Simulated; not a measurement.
# Single-point calculation of Si2H7OF3

The run: single-point calculation of Si2H7OF3. Method and program: RKS PBE0-D4/def2-TZVPP.

The geometry is the product side of a reaction. The reaction was set up to form Si1–O7, H6–F9 and Si2–H8 and to break Si1–Si2, H6–O7 and H8–F9 (atoms counted from 1 in the order of the input); sticks are drawn by distance alone. The geometry comes from this level: PBE0-D4/def2-TZVP.

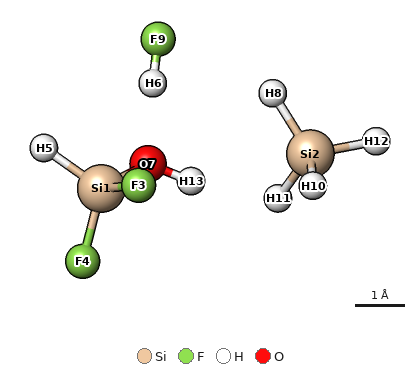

Fig. 1: The structure as given in the input (ball-and-stick view, seen at a tilt; atoms are numbered from 1 in the order of the input). Bond lengths as drawn: F–H 0.94 Å, F–Si 1.58 Å, H–O 0.97 Å, H–Si 1.46 to 1.50 Å and O–Si 1.63 Å.

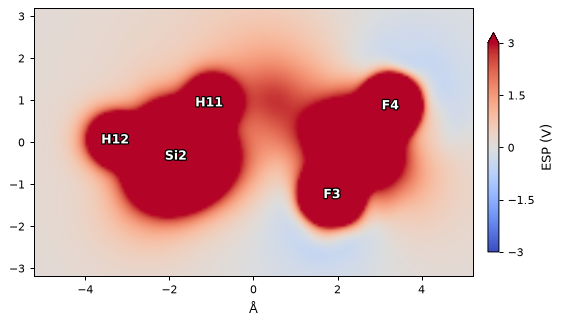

Fig. 2: Molecular electrostatic potential on the plane of atoms H11, Si2 and H12. The section cuts through Si, F and H sites.

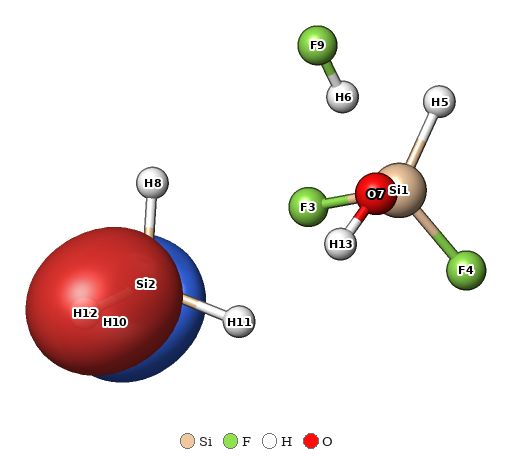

Fig. 3: One frontier orbital at ±0.15 Å⁻³ᐟ² (red and blue are the two phases), seen at an oblique angle. The HOMO−1, at −10.30 eV. By Hirshfeld shares it lies mainly on Si2 (45 %), H12 (30 %) and H10 (25 %).

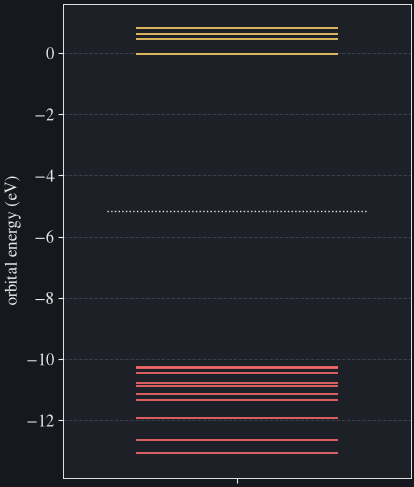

Fig. 4: Orbital energies near the frontier; the dotted line parts filled from empty levels, and levels within 0.02 eV of each other stand side by side. Highest filled −10.26 eV, lowest empty −0.04 eV, 10.22 eV apart.

These pictures come from the run below.

Input
```yaml
crystal:
  periodic: [false, false, false]
  atoms:
    - {symbol: Si, position_ang: [-2.024446, 0.680512, -0.061003]}
    - {symbol: Si, position_ang: [1.898723, -1.167045, -0.870795]}
    - {symbol: F, position_ang: [-1.912284, -0.762940, -0.695898]}
    - {symbol: F, position_ang: [-2.528535, 1.633630, -1.213522]}
    - {symbol: H, position_ang: [-2.951489, 0.694342, 1.067967]}
    - {symbol: H, position_ang: [-0.007542, 0.778366, 2.061096]}
    - {symbol: O, position_ang: [-0.558285, 1.159677, 0.466683]}
    - {symbol: H, position_ang: [1.385581, -1.500157, 0.478597]}
    - {symbol: F, position_ang: [0.305869, 0.466337, 2.885475]}
    - {symbol: H, position_ang: [1.263830, -2.019222, -1.903204]}
    - {symbol: H, position_ang: [1.553776, 0.257691, -1.170956]}
    - {symbol: H, position_ang: [3.374536, -1.292839, -0.919681]}
    - {symbol: H, position_ang: [0.200066, 1.071648, -0.124760]}
basis:
  gaussian: {orbitals: def2-TZVPP}
hamiltonian: {xc: pbe0, dispersion: d4}
output: {orbitals: {seedname: orbitals}}
```

Launched with:
```bash
dft run in.yaml --threads 4 --pin off --events-out ev --progress --plain --max-ram 46080MiB --backend cuda --devices 0, --max-vram 37GiB
```

Output
```
Functional definition: PBE0
  name "PBE0"
  cite "Adamo & Barone, J. Chem. Phys. 110, 6158 (1999) doi:10.1063/1.478522"
  cite "Perdew, Burke & Ernzerhof, Phys. Rev. Lett. 77, 3865 (1996) doi:10.1103/PhysRevLett.77.3865"
  parent pbe
  parameter a = 0.25
  parameter kappa = 0.804
  parameter beta = 0.06672455060314922
  exchange = (1 - a)*pbe_x(kappa = kappa, mu = beta*pi^2/3) + a*exact_x
  correlation = pbe_c(beta = beta)
1614 factors; their error is unknown
mean field evaluation 1: about -26053.8313 eV, gradient 6.9e1 eV
mean field evaluation 2: about -26047.3198 eV, gradient 9.6e1 eV
mean field evaluation 4: about -26060.3493 eV, gradient 3.2e0 eV
mean field evaluation 8: about -26060.3643 eV, gradient 5.4e-2 eV
mean field evaluation 16: about -26060.4345 eV, gradient 1.8e-5 eV
mean field -26060.43454748 eV, -957.7033052230 hartree, gradient 1.8e-5 eV, S^2 0.000000; 0 other end points of the search recorded, 0 dependent functions left out
reference -26060.43458377 eV, -957.7033065564 hartree; 35, 35 occupied and 271, 271 virtual orbitals, 1614 factors
Total energy: -26060.62883966 eV, -957.7104453287 hartree
```

Results in brief

| quantity | value |
| --- | --- |
| outcome | converged |
| total energy | −26060.6288 eV |
| mean-field energy | −26060.4346 eV |
| dispersion energy | −0.1943 eV |
| SCF solution under orbital rotations | stable |
| HOMO | −10.26 eV |
| LUMO | −0.04 eV |
| hardware | 4 CPU threads and a GPU, shared host |
| wall time | 2 s (CPU time 2.6 s) |
| peak memory | 0.86 GiB |

Hardware: one NVIDIA H100 GPU, with 4 threads of AMD EPYC 7R13. The machine and GPU were shared with other jobs. The program was a development build.
